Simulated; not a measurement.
# C2H3AlFNO: one molecule under many settings, part 2 of 2

Gaussian basis; the settings change from run to run. The steps go on from the part before.

**6. SVWN5/def2-SVP**

Input file in.yaml:

```yaml
crystal:
  periodic: [false, false, false]
  atoms:
    - {symbol: C, position_ang: [-0.270947, -1.460772, 0.848343]}
    - {symbol: Al, position_ang: [0.719399, -0.188313, -0.204136]}
    - {symbol: F, position_ang: [2.261489, -0.482857, -0.696537]}
    - {symbol: N, position_ang: [0.036347, 1.359075, -0.699860]}
    - {symbol: C, position_ang: [-0.390382, 2.417026, -1.056855]}
    - {symbol: O, position_ang: [-0.813462, 3.446640, -1.401002]}
    - {symbol: H, position_ang: [-0.570658, -1.020888, 1.803931]}
    - {symbol: H, position_ang: [-1.191200, -1.753586, 0.334726]}
    - {symbol: H, position_ang: [0.307912, -2.362724, 1.054292]}
basis:
  gaussian: {orbitals: def2-SVP}
hamiltonian: {xc: {name: SVWN5}}
output: {forces: true}
```

Command:

```sh
dft run in.yaml --threads 4 --pin off --events-out ev --progress --plain --max-ram 10444MiB
```

The log of the run, cut to the lines that bear on the results:

```text
Functional definition: SVWN5
  name "SVWN5"
  cite "Dirac, Proc. Camb. Phil. Soc. 26, 376 (1930) doi:10.1017/S0305004100016108"
  cite "Slater, Phys. Rev. 81, 385 (1951) doi:10.1103/PhysRev.81.385"
  cite "Vosko, Wilk & Nusair, Can. J. Phys. 58, 1200 (1980) doi:10.1139/p80-159"
[...]
1146 factors; their error is unknown
[...]
mean field -14877.51332827 eV, -546.7385304732 hartree, gradient 5.9e-5 eV, S^2 0.000000; 0 other end points of the search recorded, 0 dependent functions left out
[...]
reference -14877.51336382 eV, -546.7385317796 hartree; 26, 26 occupied and 77, 77 virtual orbitals, 1146 factors
Total energy: -14877.51336382 eV, -546.7385317796 hartree
Atom 0 at    -0.270947    -1.460772     0.848343 Å, force     0.387013     0.468784    -0.396273 eV/Å
Atom 1 at     0.719399    -0.188313    -0.204136 Å, force    -0.461476    -0.146097     0.265037 eV/Å
Atom 2 at     2.261489    -0.482857    -0.696537 Å, force     0.379329    -0.051481    -0.131357 eV/Å
Atom 3 at     0.036347     1.359075    -0.699860 Å, force     0.428237    -0.981745     0.317219 eV/Å
Atom 4 at    -0.390382     2.417026    -1.056855 Å, force    -0.100707     0.275323    -0.096775 eV/Å
Atom 5 at    -0.813462     3.446640    -1.401002 Å, force    -0.337616     0.810640    -0.268963 eV/Å
Atom 6 at    -0.570658    -1.020888     1.803931 Å, force    -0.146694     0.259055     0.504587 eV/Å
Atom 7 at    -1.191200    -1.753586     0.334726 Å, force    -0.484655    -0.141491    -0.296486 eV/Å
Atom 8 at     0.307912    -2.362724     1.054292 Å, force     0.336567    -0.492987     0.103013 eV/Å
Dipole moment:    -0.192212    -0.402914     0.283290 e Å
```

Run time: 0.35 s. Hardware: 4 threads of INTEL XEON PLATINUM 8581C at 2.30GHz, shared host.

Largest force 1.117 eV/Å, dipole 2.54 D.

**7. PBE0-DH/aug-pcseg-2**

Options: multiplicity 3, high accuracy.

Edit in.yaml of step 6 so:

```diff
@@ -13,4 +13,6 @@
 basis:
-  gaussian: {orbitals: def2-SVP}
-hamiltonian: {xc: {name: SVWN5}}
+  gaussian: {orbitals: aug-pcseg-2}
+magnetization: {spin_polarized: true, initial_magnetization: 2}
+hamiltonian: {xc: {name: PBE0-DH}}
+accuracy: high
 output: {forces: true}
```

Launched as before.

The log of the run, cut to the lines that bear on the results:

```text
Functional definition: PBE0-DH
  name "PBE0-DH"
  cite "Brémond & Adamo, J. Chem. Phys. 135, 024106 (2011) doi:10.1063/1.3604569"
  cite "Perdew, Burke & Ernzerhof, Phys. Rev. Lett. 77, 3865 (1996) doi:10.1103/PhysRevLett.77.3865"
[...]
5274 factors; integrals over basis functions are off by at most 3.5e-9 eV
[...]
mean field -14957.73695636 eV, -549.6866944281 hartree, gradient 1.8e-8 eV, S^2 2.015292; 8 other end points of the search recorded, 0 dependent functions left out
10 core orbitals not correlated: weight in the atoms' cores, before any rotation towards them, 1.000 or more for the frozen orbitals, at most 0.000 for the correlated occupied ones
reference -14957.73696166 eV, -549.6866946229 hartree; 17, 15 occupied and 322, 324 virtual orbitals, 5274 factors
second order -34.26982533 eV of doubles, -0.00000000 eV of singles
[...]
Total energy: -14962.02068983 eV, -549.8441187293 hartree
Atom 0 at    -0.270947    -1.460772     0.848343 Å, force    -0.423059    -0.017143     0.190791 eV/Å
Atom 1 at     0.719399    -0.188313    -0.204136 Å, force     0.676724    -1.515996     0.480615 eV/Å
Atom 2 at     2.261489    -0.482857    -0.696537 Å, force     0.161235     0.119009    -0.125881 eV/Å
Atom 3 at     0.036347     1.359075    -0.699860 Å, force     0.901231    -2.249758     0.760065 eV/Å
Atom 4 at    -0.390382     2.417026    -1.056855 Å, force    -0.159743     0.486036    -0.177187 eV/Å
Atom 5 at    -0.813462     3.446640    -1.401002 Å, force    -1.320270     3.202689    -1.068551 eV/Å
Atom 6 at    -0.570658    -1.020888     1.803931 Å, force     0.058155    -0.142308    -0.103310 eV/Å
Atom 7 at    -1.191200    -1.753586     0.334726 Å, force     0.147588    -0.038619     0.106145 eV/Å
Atom 8 at     0.307912    -2.362724     1.054292 Å, force    -0.041861     0.156090    -0.062688 eV/Å
Dipole moment:    -0.401119     0.153700     0.089697 e Å
```

It took 7.1 min on 4 threads of INTEL XEON PLATINUM 8581C at 2.30GHz, shared host; peak memory 4.9 GiB.

Largest force 3.625 eV/Å, dipole 2.11 D, ⟨S²⟩ 2.015.

**8. wB97X-V/6-31G***

This run has unrestricted orbitals, density fitting with def2-universal-jkfit, a grid of angular degree 23, finite nuclei, the search for lower states set to full.

Edit in.yaml of step 7 so:

```diff
@@ -13,6 +13,6 @@
 basis:
-  gaussian: {orbitals: aug-pcseg-2}
-magnetization: {spin_polarized: true, initial_magnetization: 2}
-hamiltonian: {xc: {name: PBE0-DH}}
-accuracy: high
+  gaussian: {orbitals: "6-31G*", fitting: {mean_field: def2-universal-jkfit}, final_grid: {core_spheres: 8, valence_spheres: 7, degree: 23}, nuclear_model: gaussian}
+magnetization: {spin_polarized: true, initial_magnetization: 0}
+hamiltonian: {xc: {name: wB97X-V}}
+scf: {lower_state_search: full}
 output: {forces: true}
```

The command is unchanged.

The log of the run, cut to the lines that bear on the results:

```text
Functional definition: wB97X-V
  name "wB97X-V"
  cite "Mardirossian & Head-Gordon, Phys. Chem. Chem. Phys. 16, 9904 (2014) doi:10.1039/C3CP54374A"
  cite "Becke, J. Chem. Phys. 107, 8554 (1997) doi:10.1063/1.475007"
  cite "Vydrov & Van Voorhis, J. Chem. Phys. 133, 244103 (2010) doi:10.1063/1.3521275"
[...]
      + integral(e_c_pw_opposite_spin*poly(b97_u_opposite, cos0, cos1)) + vv10(b, c)
563 factors; integrals over basis functions are off by at most 8.7e-2 eV
563 factors; integrals over basis functions are off by at most 3.8e-7 eV
[...]
mean field -14973.03617065 eV, -550.2489301829 hartree, gradient 7.1e-5 eV, S^2 0.000000; 0 other end points of the search recorded, 0 dependent functions left out
[...]
reference -14973.03616862 eV, -550.2489301082 hartree; 26, 26 occupied and 74, 74 virtual orbitals, 563 factors
Total energy: -14973.03616862 eV, -550.2489301082 hartree
Atom 0 at    -0.270947    -1.460772     0.848343 Å, force    -0.019602     0.028483    -0.004143 eV/Å
Atom 1 at     0.719399    -0.188313    -0.204136 Å, force     0.018326    -0.184607     0.084603 eV/Å
Atom 2 at     2.261489    -0.482857    -0.696537 Å, force     0.288509    -0.055682    -0.091423 eV/Å
Atom 3 at     0.036347     1.359075    -0.699860 Å, force     0.140364    -0.423493     0.155744 eV/Å
Atom 4 at    -0.390382     2.417026    -1.056855 Å, force     0.089623    -0.185762     0.056720 eV/Å
Atom 5 at    -0.813462     3.446640    -1.401002 Å, force    -0.412099     0.999972    -0.333629 eV/Å
Atom 6 at    -0.570658    -1.020888     1.803931 Å, force    -0.038588     0.030508     0.139574 eV/Å
Atom 7 at    -1.191200    -1.753586     0.334726 Å, force    -0.119695    -0.067532    -0.054193 eV/Å
Atom 8 at     0.307912    -2.362724     1.054292 Å, force     0.053162    -0.141887     0.046747 eV/Å
Dipole moment:    -0.163525    -0.417268     0.278564 e Å
```

Wall time 1.4 s (4 threads of INTEL XEON PLATINUM 8581C at 2.30GHz, shared host).

Largest force 1.132 eV/Å, dipole 2.53 D, ⟨S²⟩ 0.000.

**9. wB97X-V/def2-TZVPD**

This run has charge +1, multiplicity 2, density fitting with def2-universal-jkfit, the search for lower states set to full.

Edit in.yaml of step 8 so:

```diff
@@ -13,6 +13,6 @@
 basis:
-  gaussian: {orbitals: "6-31G*", fitting: {mean_field: def2-universal-jkfit}, final_grid: {core_spheres: 8, valence_spheres: 7, degree: 23}, nuclear_model: gaussian}
-magnetization: {spin_polarized: true, initial_magnetization: 0}
+  gaussian: {orbitals: def2-TZVPD, fitting: {mean_field: def2-universal-jkfit}}
+total_charge: 1
+magnetization: {spin_polarized: true, initial_magnetization: 1}
 hamiltonian: {xc: {name: wB97X-V}}
 scf: {lower_state_search: full}
-output: {forces: true}
```

The command is unchanged.

The log of the run, cut to the lines that bear on the results:

```text
Functional definition: wB97X-V
  name "wB97X-V"
  cite "Mardirossian & Head-Gordon, Phys. Chem. Chem. Phys. 16, 9904 (2014) doi:10.1039/C3CP54374A"
  cite "Becke, J. Chem. Phys. 107, 8554 (1997) doi:10.1063/1.475007"
  cite "Vydrov & Van Voorhis, J. Chem. Phys. 133, 244103 (2010) doi:10.1063/1.3521275"
[...]
      + integral(e_c_pw_opposite_spin*poly(b97_u_opposite, cos0, cos1)) + vv10(b, c)
563 factors; integrals over basis functions are off by at most 1.6e0 eV
563 factors; integrals over basis functions are off by at most 8.1e-4 eV
[...]
mean field -14966.45568519 eV, -550.0071018027 hartree, gradient 1.1e-5 eV, S^2 0.772698; 9 other end points of the search recorded, 0 dependent functions left out
reference -14966.45568249 eV, -550.0071017035 hartree; 26, 25 occupied and 235, 236 virtual orbitals, 563 factors
Total energy: -14966.45568249 eV, -550.0071017035 hartree
```

It took 35 s on 4 threads of INTEL XEON PLATINUM 8581C at 2.30GHz, shared host; peak memory 1.4 GiB.

⟨S²⟩ 0.773.

**10. PBE/def2-TZVPP**

This run has D3(BJ) dispersion, the search for lower states set to off.

Edit in.yaml of step 9 so:

```diff
@@ -13,6 +13,4 @@
 basis:
-  gaussian: {orbitals: def2-TZVPD, fitting: {mean_field: def2-universal-jkfit}}
-total_charge: 1
-magnetization: {spin_polarized: true, initial_magnetization: 1}
-hamiltonian: {xc: {name: wB97X-V}}
-scf: {lower_state_search: full}
+  gaussian: {orbitals: def2-TZVPP}
+hamiltonian: {xc: {name: PBE}, dispersion: d3bj}
+scf: {lower_state_search: off}
```

Launched as before.

The log of the run, cut to the lines that bear on the results:

```text
Functional definition: PBE
  name "PBE"
  cite "Perdew, Burke & Ernzerhof, Phys. Rev. Lett. 77, 3865 (1996) doi:10.1103/PhysRevLett.77.3865"
  parent pbe
[...]
1268 factors; their error is unknown
[...]
mean field -14968.68759770 eV, -550.0891230747 hartree, gradient 1.7e-6 eV, S^2 0.000000; 0 other end points of the search recorded, 0 dependent functions left out
reference -14968.68764342 eV, -550.0891247549 hartree; 26, 26 occupied and 213, 213 virtual orbitals, 1268 factors
Total energy: -14968.84435981 eV, -550.0948839760 hartree
Checks for a lower state left out: stability, starts, cluster_reference, orbital_swaps, neighbouring_geometries, increment
```

It took 0.75 s on 4 threads of INTEL XEON PLATINUM 8581C at 2.30GHz, shared host.

**11. All runs side by side**

```csv
level,charge,multiplicity,geometry,functions,energy (eV),time
LC-wPBE/def2-TZVPP,0,1,relaxed,239,-14973.935,1.6 s
B2GP-PLYP/STO-3G,0,1,relaxed,37,-14765.067,1.1 s
B2PLYP/aug-pcseg-2,0,1,relaxed,349,-14972.785,25 s
PBE0/def2-TZVP,0,1,shaken,210,-14968.735,6.5 s
SVWN5/def2-SVP,0,1,relaxed,103,-14877.513,0.35 s
PBE0-DH/aug-pcseg-2,0,3,relaxed,349,-14962.021,7.1 min
wB97X-V/6-31G*,0,1,relaxed,100,-14973.036,1.4 s
wB97X-V/def2-TZVPD,1,2,relaxed,261,-14966.456,35 s
PBE/def2-TZVPP,0,1,relaxed,239,-14968.844,0.75 s
```

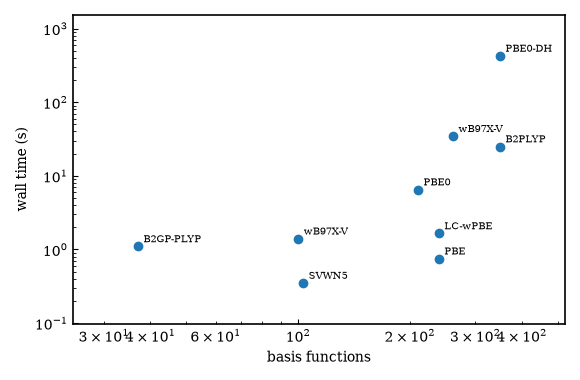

Wall time against the number of basis functions (shared host).

**12. Results**

This closing draws on all 2 parts.

| quantity | value |
| --- | --- |
| runs | 9 |
| quickest | SVWN5/def2-SVP, 0.35 s |
| slowest | PBE0-DH/aug-pcseg-2, 7.1 min |
| spread of total energies, same state and geometry | 208.9 eV |
| dipole, same state and geometry | 2.51 to 2.67 D |

In words: Run time spans a factor of 1216, from SVWN5/def2-SVP to PBE0-DH/aug-pcseg-2. The jobs differ in tasks and options as well as level. The totals spread over 209 eV; they can't be compared across methods or bases. At the PBE0-D4/def2-TZVP geometry and in the same state, runs without warnings or point charges leave forces up to 7.44 eV/Å (B2GP-PLYP/STO-3G), against 9.9 eV/Å where the atoms were moved. At that geometry and state the dipole changes by 7 % between the lowest and highest value.

Hardware used for the timed runs behind this: 4 threads of Intel Xeon Platinum 8581C. The machines were shared with other jobs. The program was a development build.
